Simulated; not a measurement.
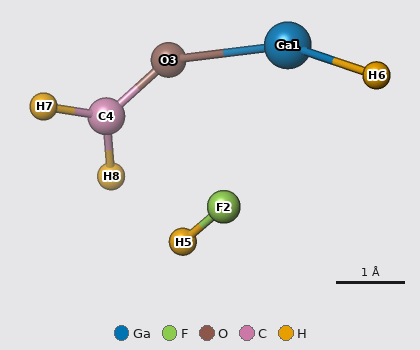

The structure as given in the input (ball-and-stick view, seen at a tilt; atoms are numbered from 1 in the order of the input). Sticks mark near contacts.

# Run report: CH$_{4}$FGaO, geometry relaxation (part 1 of 2)

The run: geometry relaxation of CH$_{4}$FGaO. Method and program: RKS PBE0-D4/def2-SVP.

The input holds or restrains some coordinates. Figures and captions count atoms from 1; the log counts them from 0 in places.

**Log**
```
Functional definition: PBE0
  name "PBE0"
  cite "Adamo & Barone, J. Chem. Phys. 110, 6158 (1999) doi:10.1063/1.478522"
  cite "Perdew, Burke & Ernzerhof, Phys. Rev. Lett. 77, 3865 (1996) doi:10.1103/PhysRevLett.77.3865"
  parent pbe
  parameter a = 0.25
  parameter kappa = 0.804
  parameter beta = 0.06672455060314922
  exchange = (1 - a)*pbe_x(kappa = kappa, mu = beta*pi^2/3) + a*exact_x
  correlation = pbe_c(beta = beta)
1001 factors; integrals over basis functions are off by at most 3.2e-4 eV
mean field evaluation 1: about -58207.2761 eV, gradient 6.1e1 eV
mean field evaluation 2: about -58108.7966 eV, gradient 1.8e2 eV
mean field evaluation 4: about -58215.5558 eV, gradient 2.5e1 eV
mean field evaluation 8: about -58216.7413 eV, gradient 3.6e-1 eV
mean field evaluation 16: about -58216.7580 eV, gradient 1.2e-4 eV
mean field -58216.75799239 eV, -2139.4263954846 hartree, gradient 3.0e-5 eV, S^2 0.000000; 0 other end points of the search recorded, 0 dependent functions left out
the calculation of the forces begins
reference -58216.75801940 eV, -2139.4263964772 hartree; 29, 29 occupied and 65, 65 virtual orbitals, 1001 factors
relax step   1: F+E_penalty+E_count = -58216.88041590 eV  Δ(F+E_penalty+E_count) = +0.000e0 eV  max|allowed force component| = 1.522e0 eV/Å  Δτ_max = 0.0000 Å  (30 SCF iters, accepted)
  distance F 1 - H 4 held at 0.942498 Å   reaction = +8.7429e-1 eV/Å
  distance Ga 0 - C 3 held at 3.193754 Å   reaction = -3.3708e-1 eV/Å
  distance Ga 0 - F 1 held at 2.626873 Å   reaction = -1.2954e-1 eV/Å
  distance C 3 - H 4 held at 2.580998 Å   reaction = -3.8787e-2 eV/Å
these checks for a lower state are left out or cut short: starts, cluster_reference, orbital_swaps, neighbouring_geometries, increment
1001 factors; integrals over basis functions are off by at most 4.4e-4 eV
mean field -58217.06008976 eV, -2139.4374973581 hartree, gradient 7.5e-6 eV, S^2 0.000000; 0 other end points of the search recorded, 0 dependent functions left out
[... from here on the field's lines of each further geometry are left out, up to the last ...]
relax step   2: F+E_penalty+E_count = -58217.17485664 eV  Δ(F+E_penalty+E_count) = -2.944e-1 eV  max|allowed force component| = 1.287e0 eV/Å  Δτ_max = 0.1944 Å  (33 SCF iters, accepted)
relax step   3: F+E_penalty+E_count = -58217.32339816 eV  Δ(F+E_penalty+E_count) = -1.485e-1 eV  max|allowed force component| = 1.170e0 eV/Å  Δτ_max = 0.1950 Å  (32 SCF iters, accepted)
relax step   4: F+E_penalty+E_count = -58217.27528256 eV  Δ(F+E_penalty+E_count) = +4.812e-2 eV  max|allowed force component| = 9.198e-1 eV/Å  Δτ_max = 0.1953 Å  (37 SCF iters, rejected (line search))
relax step   5: F+E_penalty+E_count = -58217.40276074 eV  Δ(F+E_penalty+E_count) = -7.936e-2 eV  max|allowed force component| = 2.549e-1 eV/Å  Δτ_max = 0.0988 Å  (31 SCF iters, accepted)
relax step   6: F+E_penalty+E_count = -58217.43429069 eV  Δ(F+E_penalty+E_count) = -3.153e-2 eV  max|allowed force component| = 2.618e-1 eV/Å  Δτ_max = 0.0991 Å  (30 SCF iters, accepted)
relax step   7: F+E_penalty+E_count = -58217.45632668 eV  Δ(F+E_penalty+E_count) = -2.204e-2 eV  max|allowed force component| = 3.755e-1 eV/Å  Δτ_max = 0.1498 Å  (32 SCF iters, accepted)
relax step   8: F+E_penalty+E_count = -58217.47484692 eV  Δ(F+E_penalty+E_count) = -1.852e-2 eV  max|allowed force component| = 4.706e-1 eV/Å  Δτ_max = 0.0806 Å  (32 SCF iters, accepted)
relax step   9: F+E_penalty+E_count = -58217.54309364 eV  Δ(F+E_penalty+E_count) = -6.825e-2 eV  max|allowed force component| = 1.133e0 eV/Å  Δτ_max = 0.2073 Å  (37 SCF iters, accepted)
relax step  10: F+E_penalty+E_count = -58217.63465448 eV  Δ(F+E_penalty+E_count) = -9.156e-2 eV  max|allowed force component| = 1.134e0 eV/Å  Δτ_max = 0.1978 Å  (32 SCF iters, accepted)
relax step  11: F+E_penalty+E_count = -58217.74015288 eV  Δ(F+E_penalty+E_count) = -1.055e-1 eV  max|allowed force component| = 8.885e-1 eV/Å  Δτ_max = 0.1955 Å  (31 SCF iters, accepted)
relax step  12: F+E_penalty+E_count = -58217.83694886 eV  Δ(F+E_penalty+E_count) = -9.680e-2 eV  max|allowed force component| = 9.945e-1 eV/Å  Δτ_max = 0.1982 Å  (30 SCF iters, accepted)
relax step  13: F+E_penalty+E_count = -58217.99365895 eV  Δ(F+E_penalty+E_count) = -1.567e-1 eV  max|allowed force component| = 8.908e-1 eV/Å  Δτ_max = 0.1998 Å  (30 SCF iters, accepted)
relax step  14: F+E_penalty+E_count = -58218.16618515 eV  Δ(F+E_penalty+E_count) = -1.725e-1 eV  max|allowed force component| = 2.023e0 eV/Å  Δτ_max = 0.1927 Å  (37 SCF iters, accepted)
relax step  15: F+E_penalty+E_count = -58218.27634233 eV  Δ(F+E_penalty+E_count) = -1.102e-1 eV  max|allowed force component| = 1.503e0 eV/Å  Δτ_max = 0.1960 Å  (32 SCF iters, accepted)
relax step  16: F+E_penalty+E_count = -58218.41358430 eV  Δ(F+E_penalty+E_count) = -1.372e-1 eV  max|allowed force component| = 7.493e-1 eV/Å  Δτ_max = 0.1918 Å  (32 SCF iters, accepted)
relax step  17: F+E_penalty+E_count = -58218.41814026 eV  Δ(F+E_penalty+E_count) = -4.556e-3 eV  max|allowed force component| = 4.036e-1 eV/Å  Δτ_max = 0.1386 Å  (32 SCF iters, accepted)
relax step  18: F+E_penalty+E_count = -58218.47644497 eV  Δ(F+E_penalty+E_count) = -5.830e-2 eV  max|allowed force component| = 1.884e-1 eV/Å  Δτ_max = 0.1712 Å  (31 SCF iters, accepted)
relax step  19: F+E_penalty+E_count = -58218.45873556 eV  Δ(F+E_penalty+E_count) = +1.771e-2 eV  max|allowed force component| = 8.089e-1 eV/Å  Δτ_max = 0.1081 Å  (32 SCF iters, rejected (line search))
relax step  20: F+E_penalty+E_count = -58218.48221397 eV  Δ(F+E_penalty+E_count) = -5.769e-3 eV  max|allowed force component| = 1.482e-1 eV/Å  Δτ_max = 0.0531 Å  (32 SCF iters, accepted)
relax step  21: F+E_penalty+E_count = -58218.48885966 eV  Δ(F+E_penalty+E_count) = -6.646e-3 eV  max|allowed force component| = 1.563e-1 eV/Å  Δτ_max = 0.0797 Å  (31 SCF iters, accepted)
relax step  22: F+E_penalty+E_count = -58218.49756878 eV  Δ(F+E_penalty+E_count) = -8.709e-3 eV  max|allowed force component| = 8.232e-2 eV/Å  Δτ_max = 0.1500 Å  (29 SCF iters, accepted)
relax step  23: F+E_penalty+E_count = -58218.50363359 eV  Δ(F+E_penalty+E_count) = -6.065e-3 eV  max|allowed force component| = 1.223e-1 eV/Å  Δτ_max = 0.0878 Å  (32 SCF iters, accepted)
relax step  24: F+E_penalty+E_count = -58218.48602337 eV  Δ(F+E_penalty+E_count) = +1.761e-2 eV  max|allowed force component| = 8.700e-1 eV/Å  Δτ_max = 0.1903 Å  (32 SCF iters, rejected (line search))
relax step  25: F+E_penalty+E_count = -58218.50987777 eV  Δ(F+E_penalty+E_count) = -6.244e-3 eV  max|allowed force component| = 8.307e-2 eV/Å  Δτ_max = 0.0952 Å  (30 SCF iters, accepted)
relax step  26: F+E_penalty+E_count = -58218.51532627 eV  Δ(F+E_penalty+E_count) = -5.449e-3 eV  max|allowed force component| = 9.441e-2 eV/Å  Δτ_max = 0.0975 Å  (31 SCF iters, accepted)
relax step  27: F+E_penalty+E_count = -58218.48242396 eV  Δ(F+E_penalty+E_count) = +3.290e-2 eV  max|allowed force component| = 6.654e-1 eV/Å  Δτ_max = 0.1488 Å  (32 SCF iters, rejected (line search))
relax step  28: F+E_penalty+E_count = -58218.52030445 eV  Δ(F+E_penalty+E_count) = -4.978e-3 eV  max|allowed force component| = 7.442e-2 eV/Å  Δτ_max = 0.0744 Å  (31 SCF iters, accepted)
relax step  29: F+E_penalty+E_count = -58218.52377753 eV  Δ(F+E_penalty+E_count) = -3.473e-3 eV  max|allowed force component| = 5.780e-2 eV/Å  Δτ_max = 0.0735 Å  (32 SCF iters, accepted)
relax step  30: F+E_penalty+E_count = -58218.52380130 eV  Δ(F+E_penalty+E_count) = -2.377e-5 eV  max|allowed force component| = 1.797e-1 eV/Å  Δτ_max = 0.1097 Å  (30 SCF iters, accepted)
relax step  31: F+E_penalty+E_count = -58218.52473169 eV  Δ(F+E_penalty+E_count) = -9.304e-4 eV  max|allowed force component| = 1.635e-1 eV/Å  Δτ_max = 0.1687 Å  (32 SCF iters, accepted)
relax step  32: F+E_penalty+E_count = -58218.52250341 eV  Δ(F+E_penalty+E_count) = +2.228e-3 eV  max|allowed force component| = 4.351e-1 eV/Å  Δτ_max = 0.0862 Å  (32 SCF iters, rejected (line search))
relax step  33: F+E_penalty+E_count = -58218.52890086 eV  Δ(F+E_penalty+E_count) = -4.169e-3 eV  max|allowed force component| = 6.085e-2 eV/Å  Δτ_max = 0.0358 Å  (32 SCF iters, accepted)
the calculation of the forces begins
reference -58218.40789485 eV, -2139.4870282816 hartree; 29, 29 occupied and 65, 65 virtual orbitals, 1002 factors
relax step  34: F+E_penalty+E_count = -58218.52926230 eV  Δ(F+E_penalty+E_count) = -3.614e-4 eV  max|allowed force component| = 2.775e-2 eV/Å  Δτ_max = 0.0110 Å  (33 SCF iters, accepted)
  distance F 1 - H 4 held at 0.942498 Å   reaction = -1.4501e0 eV/Å
  distance Ga 0 - C 3 held at 3.193754 Å   reaction = -1.8252e-1 eV/Å
  distance Ga 0 - F 1 held at 2.626873 Å   reaction = -1.1907e-1 eV/Å
  distance C 3 - H 4 held at 2.580998 Å   reaction = -6.0196e-1 eV/Å
1002 factors; integrals over basis functions are off by at most 1.4e-3 eV
mean field evaluation 256: about -58215.5633 eV, gradient 4.1e1 eV
```

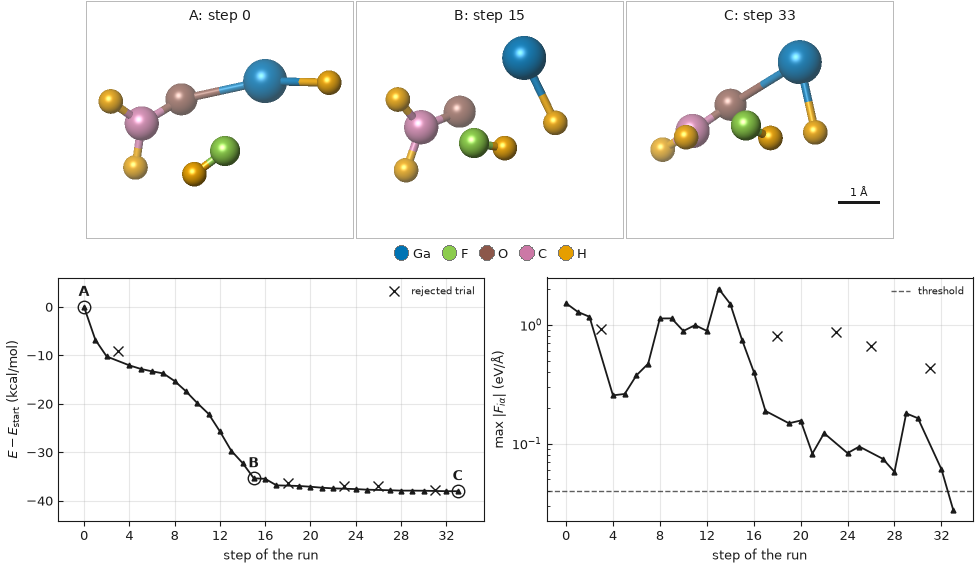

Frames of the restrained relaxation (ball-and-stick view, seen at a tilt) above the curves, on which the letters mark them (the first geometry is step 0 here and step 1 in the log).

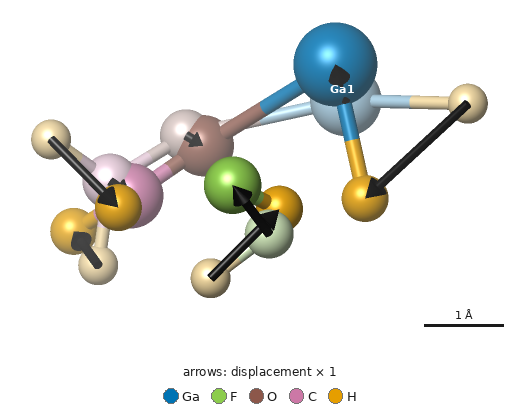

Start (faint) and end (solid) with the displacements as black arrows, at true length (ball-and-stick view, seen at a tilt). The two geometries are laid on each other by the best rigid fit. The atom that moves furthest after the best rigid fit is H6 (1.87 Å). By element the largest moves are H 1.87 Å, F 0.88 Å, Ga 0.67 Å, C 0.33 Å, O 0.26 Å. Among the contacts that change: Ga1–H6 1.934 → 1.762 Å, Ga1–O3 2.215 → 2.298 Å, O3–C4 1.245 → 1.208 Å, C4–H8 1.094 → 1.113 Å. Among the angles that change: O3–Ga1–H6 159.1° → 76.0°, Ga1–O3–C4 132.7° → 128.5°. Over 33 geometry steps the energy falls by 38.0 kcal/mol. Largest force component: 1.5 eV/Å at the start, 0.028 eV/Å at the end. The line search rejected the trial steps at points 3, 18, 23, 26, 31 (counted from 0) and went back. (Atoms are counted from 1 in the order of the input.)

```
mean field -58218.40786939 eV, -2139.4870273460 hartree, gradient 1.9e-5 eV, S^2 0.000000; 1 other end points of the search recorded, 0 dependent functions left out
the calculation of the forces begins
reference -58218.40789485 eV, -2139.4870282816 hartree; 29, 29 occupied and 65, 65 virtual orbitals, 1002 factors
Total energy: -58218.52928776 eV, -2139.4914893888 hartree
Atom 0 at    -0.960831    -0.460773     1.822060 Å, force    -0.108721    -0.089918     0.246720 eV/Å
Atom 1 at    -1.547939    -0.026224    -0.701218 Å, force    -0.792832     1.147296    -0.600723 eV/Å
Atom 2 at     0.940827     0.266358     0.755731 Å, force     0.025248     0.016962    -0.027748 eV/Å
Atom 3 at     1.049021     0.739558    -0.350442 Å, force     0.609915     0.407241    -0.089906 eV/Å
Atom 4 at    -1.050773    -0.760899    -0.382813 Å, force     0.273436    -1.481278     0.490574 eV/Å
Atom 5 at    -0.664520    -1.690807     0.595079 Å, force     0.001192    -0.003804    -0.009429 eV/Å
Atom 6 at     0.179189     0.902997    -1.011314 Å, force     0.000249     0.005186    -0.011440 eV/Å
Atom 7 at     2.055027     1.029890    -0.727183 Å, force    -0.008487    -0.001685     0.001951 eV/Å
Dipole moment:     0.502879     0.257242    -0.367083 e Å
```

**Trajectory as extended XYZ (Å, eV, eV/Å), 34 frames, from step=1 to step=34**
```
8
Properties=species:S:1:pos:R:3:forces:R:3 step=1 energy=-58216.88042
Ga   -0.5512   -0.7785    1.7379   -1.4709  -1.3157   0.7385
F    -1.0534   -0.8754   -0.8387    0.4687   0.2393  -0.6997
O     0.9205    0.5952    0.8149    1.1074   1.2159  -1.2164
C     1.0287    1.0727   -0.3302   -0.0695  -0.5560   1.3224
H    -0.5121   -0.5950   -1.5575   -0.5180  -0.2738   0.7652
H    -2.0301   -2.0182    1.8701    0.6545   0.5841  -0.3104
H     0.5745    2.0273   -0.5970   -0.3829   0.4730  -0.1601
H     1.6231    0.5720   -1.0996    0.2108  -0.3670  -0.4395
8
Properties=species:S:1:pos:R:3:forces:R:3 step=2 energy=-58217.17486
Ga   -0.5893   -0.8005    1.7469   -0.6934  -0.6983   0.7664
F    -1.0768   -0.8883   -0.8329    0.5263   0.2688  -0.6512
O     1.0028    0.6378    0.8646    0.6087   0.8550  -1.2875
C     1.0148    1.0524   -0.3009    0.2832  -0.1280   0.9601
H    -0.5208   -0.6104   -1.5413   -0.5158  -0.2580   0.7432
H    -1.9251   -1.9107    1.7468    0.0168   0.0557  -0.2759
H     0.5181    1.9965   -0.5874   -0.2019   0.0813  -0.0813
H     1.5763    0.5233   -1.0958   -0.0241  -0.1764  -0.1737
8
Properties=species:S:1:pos:R:3:forces:R:3 step=3 energy=-58217.32340
Ga   -0.5791   -0.7822    1.7881   -0.6143  -0.6347   0.6652
F    -1.0685   -0.8731   -0.7912    0.6334   0.3399  -0.6420
O     1.1568    0.7217    0.9082    0.2725   0.5556  -1.1698
C     1.0406    1.0521   -0.2643   -0.2049  -0.1547   0.0958
H    -0.5037   -0.6079   -1.4976   -0.5397  -0.2677   0.6863
H    -1.9105   -1.8629    1.5584    0.1037   0.1101  -0.1183
H     0.4026    1.9190   -0.5913    0.3117  -0.1625   0.1773
H     1.4618    0.4334   -1.1104    0.0376   0.2139   0.3057
8
Properties=species:S:1:pos:R:3:forces:R:3 step=4 energy=-58217.27528 accepted=F
Ga   -0.6009   -0.8216    1.9010   -0.5844  -0.6163   0.5631
F    -1.0075   -0.7164   -0.6921    0.5366   0.0564  -0.9519
O     1.2980    0.8196    0.8656   -0.3851  -0.5476   0.3848
C     0.9205    0.9723   -0.2594    1.8322   2.0677  -1.3076
H    -0.5198   -0.7760   -1.4964   -0.4906   0.0094   0.7970
H    -1.9091   -1.8383    1.3667    0.1932   0.1481   0.1228
H     0.3947    1.9376   -0.5639   -0.3616  -0.9198   0.0816
H     1.4241    0.4229   -1.1217   -0.7404  -0.1981   0.3103
8
Properties=species:S:1:pos:R:3:forces:R:3 step=5 energy=-58217.40276
Ga   -0.5933   -0.7985    1.8297   -0.4681  -0.5330   0.7213
F    -1.0324   -0.7866   -0.7602    0.5730   0.1869  -0.8006
O     1.2150    0.7606    0.8926    0.0521   0.0571  -0.2549
C     0.9930    1.0183   -0.2638    0.5069   0.6167  -0.4615
H    -0.4987   -0.6667   -1.5276   -0.5343  -0.1529   0.7775
H    -1.9048   -1.8518    1.5083    0.0103   0.0322  -0.1089
H     0.3822    1.9069   -0.5740    0.0139  -0.2424   0.0179
H     1.4391    0.4179   -1.1051   -0.1537   0.0354   0.1093
8
Properties=species:S:1:pos:R:3:forces:R:3 step=6 energy=-58217.43429
Ga   -0.5931   -0.7976    1.8630   -0.4636  -0.5218   0.6809
F    -0.9942   -0.6999   -0.7312    0.5145   0.0481  -0.8937
O     1.2686    0.7828    0.8879    0.0089   0.0069  -0.1966
C     0.9774    1.0013   -0.2578    0.4873   0.6494  -0.5249
H    -0.4820   -0.7111   -1.5224   -0.5257  -0.0392   0.8040
H    -1.8944   -1.8285    1.4296    0.0457   0.0463  -0.0409
H     0.3269    1.8658   -0.5611    0.0556  -0.2618   0.0352
H     1.3908    0.3873   -1.1080   -0.1228   0.0720   0.1360
8
Properties=species:S:1:pos:R:3:forces:R:3 step=7 energy=-58217.45633
Ga   -0.6010   -0.7974    1.8821   -0.4079  -0.4517   0.6631
F    -0.9538   -0.5573   -0.7099    0.4097  -0.2019  -0.9364
O     1.3233    0.7962    0.8740   -0.0600   0.0478  -0.3755
C     0.9629    0.9836   -0.2585    0.4950   0.5696  -0.1338
H    -0.4602   -0.7910   -1.4780   -0.5382   0.1442   0.7830
H    -1.8728   -1.8044    1.3417    0.0185  -0.0137  -0.0104
H     0.2558    1.8058   -0.5396    0.0856  -0.1593   0.0030
H     1.3458    0.3645   -1.1120   -0.0026   0.0650   0.0069
8
Properties=species:S:1:pos:R:3:forces:R:3 step=8 energy=-58217.47485
Ga   -0.6417   -0.7629    1.8700   -0.4574  -0.4097   0.6399
F    -1.0116   -0.5094   -0.7183    0.5568  -0.2294  -0.8669
O     1.3791    0.8050    0.8623   -0.1078   0.0324  -0.4706
C     0.9793    0.9806   -0.2590    0.5409   0.5318   0.0132
H    -0.4557   -0.8309   -1.4081   -0.6248   0.2169   0.6991
H    -1.8439   -1.8331    1.2983    0.0370  -0.0633   0.0255
H     0.2317    1.7674   -0.5206    0.0383  -0.0558   0.0082
H     1.3628    0.3833   -1.1248    0.0169  -0.0228  -0.0484
8
Properties=species:S:1:pos:R:3:forces:R:3 step=9 energy=-58217.54309
Ga   -0.7706   -0.6627    1.8208   -0.6355  -0.3459   0.5450
F    -1.0671   -0.3477   -0.7702    0.6040  -0.5264  -0.5938
O     1.4997    0.8041    0.8294   -0.4067   0.1355  -1.1326
C     1.0122    0.9703   -0.2661    0.7069   0.4347   0.7642
H    -0.4664   -0.9177   -1.2203   -0.7649   0.3989   0.4465
H    -1.7685   -1.9489    1.2405    0.2256  -0.0046   0.0083
H     0.1822    1.6888   -0.4739    0.1854  -0.0120   0.1129
H     1.3786    0.4138   -1.1603    0.0851  -0.0803  -0.1505
8
Properties=species:S:1:pos:R:3:forces:R:3 step=10 energy=-58217.63465
Ga   -0.9195   -0.5359    1.7917   -0.7266  -0.5096   0.2967
F    -1.1136   -0.2886   -0.8163    0.6119  -0.6179  -0.4013
O     1.5866    0.7787    0.8009   -0.6824   0.0561  -1.1340
C     1.0258    0.9488   -0.2605    1.0895   0.4815   0.7192
H    -0.5063   -0.9542   -1.0930   -0.8135   0.4299   0.2655
H    -1.6358   -2.0490    1.1872    0.4203   0.3345   0.1150
H     0.1859    1.6682   -0.4221    0.1362  -0.0903   0.2017
H     1.3770    0.4320   -1.1880   -0.0353  -0.0842  -0.0628
```

Cost: the PBE0-D4/def2-SVP run behind this (8 atoms in its input) took 51 s on 4 threads of Arm Neoverse V1. Command: `dft run in.yaml --threads 4 --pin off --events-out ev --progress --plain --max-ram 9574MiB`. The host was shared, so the time is rough. The program was a development build.
